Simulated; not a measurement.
Run report: Al₆Ru, single-point calculation

System: Al₆Ru (Cmcm, 14 atoms in the cell).
Method: DFT LDA, scalar-relativistic, plane waves, PAW, no spin polarisation.

The structure derives from a Materials Project entry. Figures and captions count atoms from 1; the log counts them from 0 in places.

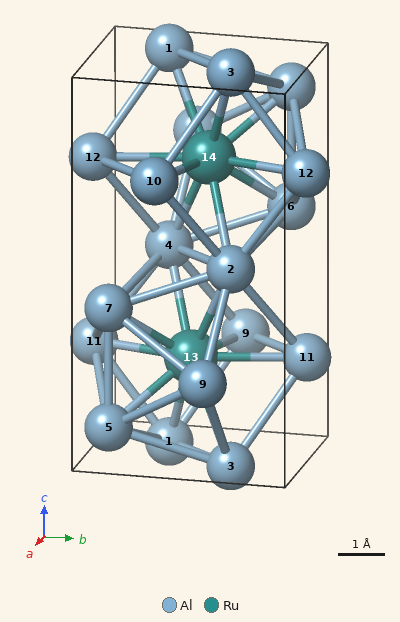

The structure as given in the input (ball-and-stick view of the cell of the calculation, seen slightly off an axis; atoms are numbered from 1 in the order of the input). An atom can appear more than once, as a periodic image.

The input:
```yaml
crystal:
  lattice:
    - [3.7297716873, -3.260128098, 0.0]
    - [3.7297716873, 3.260128098, 0.0]
    - [0.0, 0.0, 8.91300468]
  atoms:
    - { symbol: Al, position: [0.31901488, 0.31901488, 0.0] }
    - { symbol: Al, position: [0.68098512, 0.68098512, 0.5] }
    - { symbol: Al, position: [0.68098512, 0.68098512, 0.0] }
    - { symbol: Al, position: [0.31901488, 0.31901488, 0.5] }
    - { symbol: Al, position: [0.8571994, 0.1428006, 0.09841014] }
    - { symbol: Al, position: [0.1428006, 0.8571994, 0.59841014] }
    - { symbol: Al, position: [0.8571994, 0.1428006, 0.40158986] }
    - { symbol: Al, position: [0.1428006, 0.8571994, 0.90158986] }
    - { symbol: Al, position: [0.02104558, 0.617227, 0.25] }
    - { symbol: Al, position: [0.97895442, 0.382773, 0.75] }
    - { symbol: Al, position: [0.382773, 0.97895442, 0.25] }
    - { symbol: Al, position: [0.617227, 0.02104558, 0.75] }
    - { symbol: Ru, position: [0.53502658, 0.46497342, 0.25] }
    - { symbol: Ru, position: [0.46497342, 0.53502658, 0.75] }
basis:
  ecutwfc: 420
kpoints:
  mp_grid: { grid: [4, 4, 2] }
hamiltonian:
  xc: lda
scf:
  occupations: { method: gaussian, width: 0.1 }
output:
  forces: true
  stress: true
  eigenvalues: true
```

Run as:
```bash
dft run input.yaml --threads 4 --pin off --max-ram 12288MiB --backend cpu --events-out ev --progress --plain --runs-dir out
```

Output:
```
Engine: dft, x86_64-unknown-linux-gnu
Pseudopotentials: kind: paw
Pseudopotential: Al, paw, valence charge 3, recommended cutoff 420 eV (normal), Al.paw
Pseudopotential: Ru, paw, valence charge 16, recommended cutoff 420 eV (normal), Ru.paw
Functional definition: SPW92
  exchange = slater_x
  correlation = pw_c
Crystal: 14 atoms, lattice volume = 216.756 Å³
Basis set: ecut = 420 eV, 4239 PW (Γ)
Bands: 48, of which v1, the nominal top of the filled ones, is band 34 counted from 1 (33 counted from 0)
Symmetry: 8 space group operations
Space group: Cmcm (ITA 63), of the structure as read, at distance tolerance 6.0e-5 Å
k-points: 14 of 32
Non-local potential: Al, projectors of the file, l = 0: 2, l = 1: 2, l = 2: 1
Non-local potential: Ru, projectors of the file, l = 0: 3, l = 1: 2, l = 2: 2, l = 3: 1
PAW form: soft (Blöchl's): semilocal exchange-correlation on the pseudo side does not see the compensation charge
PAW frozen core: Al, regenerated for the run's functional, and the local potential with it (the file was generated under x = pbe(κ = 0.804, μ = 0.2195149727645171), c = pbe(β = 0.06672455060314922))
PAW frozen core: Ru, regenerated for the run's functional, and the local potential with it (the file was generated under x = pbe(κ = 0.804, μ = 0.2195149727645171), c = pbe(β = 0.06672455060314922))
PAW one-centre angular grid: Al, 110 points (default); XC on 64 Gauss nodes
PAW one-centre angular grid: Ru, 590 points (default); XC on 64 Gauss nodes
Initial density: superposition of atomic densities (neutral atoms: chi_scale 0, normalization atom), corrected by the library's trained network
Initial wavefunctions: pseudopotential atomic-orbital guess
Functional: x = slater, c = lda
SCF iter   1: F=—  HF=-17675.748313 eV  |F-HF|=—  |Δ(HF+E_count)|=         —  Δρ=7.16e-3  dr2=1.52e-1  ethr=1.77e-3  ⟨swp⟩=6.9  Hψ=2937  notcnv=0  defer=2
preconditioner: auto → Kerker (q_TF=auto, 2.249 Å⁻¹)  [metal: Δε(μ)=0.031 eV  Ē_g=6.584 eV  σ=0.100 eV  W_gap=0.17  n_scr=42 (ndim 8)  ℏωp=18.2 eV  f_vac=0.000  D(μ)=2.97/eV (n_scr^D=16)]
SCF iter   2: F=—  HF=-17675.726511 eV  |F-HF|=—  |Δ(HF+E_count)|=   2.18e-2  Δρ=3.55e-3  dr2=3.90e-2  ethr=2.23e-4  ⟨swp⟩=1.0  Hψ=784  notcnv=0  defer=2
SCF iter   3: F=—  HF=-17675.717598 eV  |F-HF|=—  |Δ(HF+E_count)|=   8.91e-3  Δρ=6.38e-4  dr2=1.24e-3  ethr=5.73e-5  ⟨swp⟩=2.3  Hψ=817  notcnv=0  defer=2
SCF iter   4: F=—  HF=-17675.717113 eV  |F-HF|=—  |Δ(HF+E_count)|=   4.85e-4  Δρ=1.29e-4  dr2=4.55e-5  ethr=1.83e-6  ⟨swp⟩=2.1  Hψ=922  notcnv=0  defer=2
SCF iter   5: F=—  HF=-17675.717120 eV  |F-HF|=—  |Δ(HF+E_count)|=   6.84e-6  Δρ=2.58e-5  dr2=1.72e-6  ethr=6.69e-8  ⟨swp⟩=2.1  Hψ=990  notcnv=0  defer=2
SCF iter   6: F=-17675.717119 eV  HF=-17675.717119 eV  |F-HF|=1.96e-8  |Δ(HF+E_count)|=   3.29e-7  Δρ=3.75e-6  dr2=4.16e-8  ethr=1.47e-10  ⟨swp⟩=10.2  Hψ=3150  notcnv=0
SCF 1 converged in 6 iterations: F = -17675.717119 eV  dr2 = 4.16e-8
  greatest PAW one-centre occupation: 1.000 electrons in one spin orbital (limit 2), on the Ru atom at site 13 (counted from 0), in its partial waves of l = 0
SCF converged after 6 iterations
Free energy (F): -17675.717119 eV
Harris-Foulkes:  -17675.717119 eV  (|F-HF|=1.96e-8)
Internal energy: -17675.702362 eV  (E = F + TS)
E sigma→0 (E₀):  -17675.709741 eV
Entropy (-TS):   -0.014758 eV (-1.054 meV/atom)
Fermi energy:    10.011298 eV
--- Per-component energies (eV) ---
  E_band       = -336.345217
  E_kinetic    = 1320.586663
  E_local      = -5408.038551  (includes V_loc(G=0)·N_el)
  E_nonlocal   = 829.176506
  E_hartree    = 2130.094301
  E_xc         = -857.638610
  E_vxc        = -837.882351  (∫ρ·V_xc dr)
  E_paw        = -12004.388563  (= ΣΔE_a)
  E_vpaw       = -500.369485  (= ΣTr[D̂ρ^β])
  E_aug_tail   = -0.000493  (compensation charges beyond the density's cutoff)
  E_ewald      = -3687.305583
  E_core_change = 1.811968  (= ΣΔE_core)
  E_smearing   = -0.014758  (= −TS)
  E_closure    = 0.000000  (closes the sum)
  Σ components = -17675.717119   (vs F -17675.717119, Δ=0.00e0)
--- Forces (eV/Å), atoms counted from 1 ---
  atom   1  Al     0.07672995     0.00000000     0.00000000
  atom   2  Al    -0.07672995     0.00000000     0.00000000
  atom   3  Al    -0.07672995     0.00000000    -0.00000000
  atom   4  Al     0.07672995     0.00000000    -0.00000000
  atom   5  Al     0.00000000     0.02383947     0.11234505
  atom   6  Al    -0.00000000    -0.02383947     0.11234505
  atom   7  Al     0.00000000     0.02383947    -0.11234505
  atom   8  Al    -0.00000000    -0.02383947    -0.11234505
  atom   9  Al     0.07610107    -0.00168993    -0.00000000
  atom  10  Al    -0.07610107     0.00168993     0.00000000
  atom  11  Al    -0.07610107    -0.00168993    -0.00000000
  atom  12  Al     0.07610107     0.00168993     0.00000000
  atom  13  Ru     0.00000000    -0.09144422    -0.00000000
  atom  14  Ru    -0.00000000     0.09144422     0.00000000
  max |Σ_I F_I| component: 4.16e-17 eV/Å
--- Stress (GPa, compression-positive) ---
       -2.424342       0.000000      -0.000000
        0.000000      -1.689571       0.000000
       -0.000000       0.000000      -2.735554
  P = ⅓ Tr σ = -2.2832 GPa (-22.832 kbar)
--- Band table (eV; the first three rows and the last of 14) ---
  k-point 0: bands = ["-62.3452", "-62.3452", "-32.4828", "-32.4825", "-32.4774", "-32.4773", "-32.4451", "-32.4432", "-1.0101", "0.7836", "0.9328", "4.1175", "4.1814", "4.8011", "5.1853", "5.3001", "5.3607", "5.4196", "5.8484", "6.2550", "6.3574", "6.4783", "6.4910", "6.5392", "6.9081", "7.0514", "7.0977", "7.3295", "7.4032", "8.0834", "8.1684", "8.7548", "9.0737", "9.2633", "10.0256", "10.9211", "11.0794", "11.3749", "11.5349", "11.5565", "11.8824", "12.6117", "12.7836", "12.8465", "12.8967", "13.2284", "13.6362", "13.9843"]
  k-point 1: bands = ["-62.3452", "-62.3452", "-32.4827", "-32.4827", "-32.4774", "-32.4774", "-32.4442", "-32.4442", "-0.5340", "-0.5340", "2.9969", "2.9969", "4.4377", "4.4377", "5.0223", "5.0223", "5.1767", "5.1767", "5.5730", "5.5730", "6.6025", "6.6025", "6.6332", "6.6332", "7.0378", "7.0378", "7.5553", "7.5553", "8.0926", "8.0926", "9.1429", "9.1429", "9.2120", "9.2120", "10.7333", "10.7333", "10.8218", "10.8218", "11.2301", "11.2301", "11.4384", "11.4384", "11.6814", "11.6814", "12.8334", "12.8334", "14.6145", "14.6145"]
  k-point 2: bands = ["-62.3452", "-62.3452", "-32.4830", "-32.4827", "-32.4776", "-32.4775", "-32.4451", "-32.4432", "-0.6187", "1.1230", "1.3236", "2.3834", "3.8229", "4.1944", "4.3527", "5.2130", "5.5255", "5.6084", "6.1152", "6.1310", "6.1767", "6.4628", "6.4954", "7.0063", "7.1333", "7.2889", "7.3820", "7.5556", "7.7163", "8.0071", "8.4854", "8.8404", "9.0734", "9.7643", "10.2159", "10.6021", "10.7029", "11.1051", "11.5050", "11.6910", "11.9951", "12.0475", "12.6793", "12.7165", "12.9300", "13.4137", "13.4757", "13.7773"]
  k-point 13: bands = ["-62.3452", "-62.3452", "-32.4835", "-32.4835", "-32.4780", "-32.4780", "-32.4442", "-32.4442", "1.8953", "1.8953", "2.0470", "2.0470", "2.7912", "2.7912", "3.1208", "3.1208", "4.9679", "4.9679", "5.1963", "5.1963", "5.7127", "5.7127", "6.2780", "6.2780", "7.0739", "7.0739", "8.0704", "8.0704", "8.2738", "8.2738", "8.5544", "8.5544", "9.2490", "9.2490", "12.6601", "12.6601", "12.9391", "12.9391", "13.3161", "13.3161", "13.3322", "13.3322", "13.7637", "13.7637", "13.7715", "13.7715", "13.9048", "13.9048"]
```

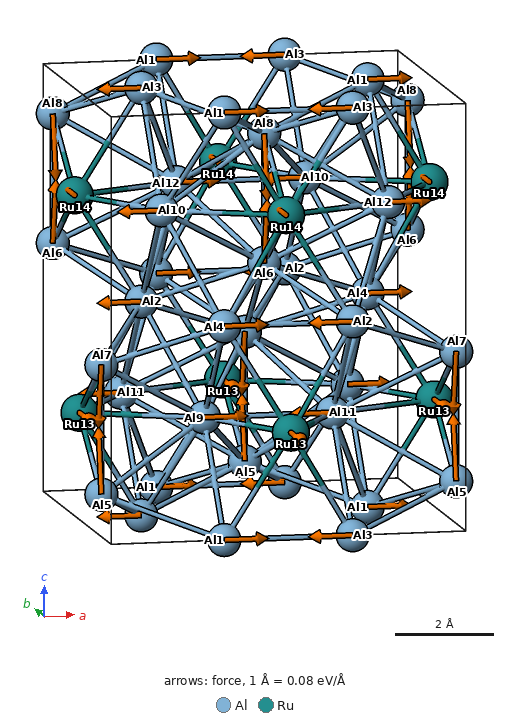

Forces on the atoms as orange arrows (ball-and-stick view of the cell 2 times as large as that of the calculation, set on its symmetry axes, seen slightly off an axis; atoms are numbered from 1 in the order of the input). The largest act on Al5, Al6, Al7, Al8 (0.11 eV/Å); Ru13, Ru14 (0.09 eV/Å); Al1, Al2, Al3, Al4, Al9, Al10 and 2 more (0.08 eV/Å). The geometry is not a stationary point of this energy.

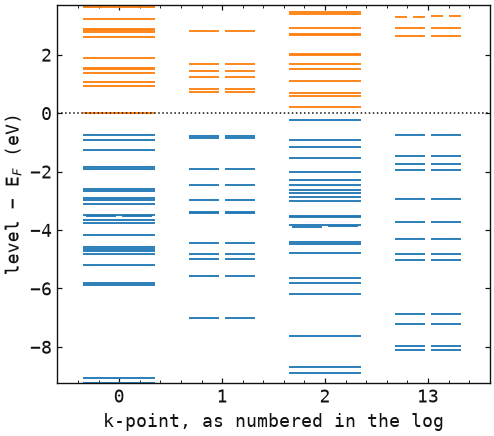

Kohn–Sham levels near the Fermi level (dotted) at the few k-points that the log prints; levels within 0.02 eV of each other stand side by side. The system is metallic on the full mesh.

Summary:

| quantity | value |
| --- | --- |
| outcome | converged |
| space group (tolerance 0.01 Å) | Cmcm (63) |
| electrons treated | 68 |
| free energy | −17675.7171 eV |
| Fermi energy | 10.011 eV |
| gap on the k-point mesh | none (metallic) |
| pressure | −2.28 GPa |
| largest force (length of the vector) | 0.115 eV/Å |
| hardware | 4 threads of Intel Xeon @ 2.50GHz (Skylake/Cascade Lake), 189 GiB of memory available, shared host |
| wall time | 4.9 s (CPU time 15 s) |
| peak memory | 0.63 GiB |
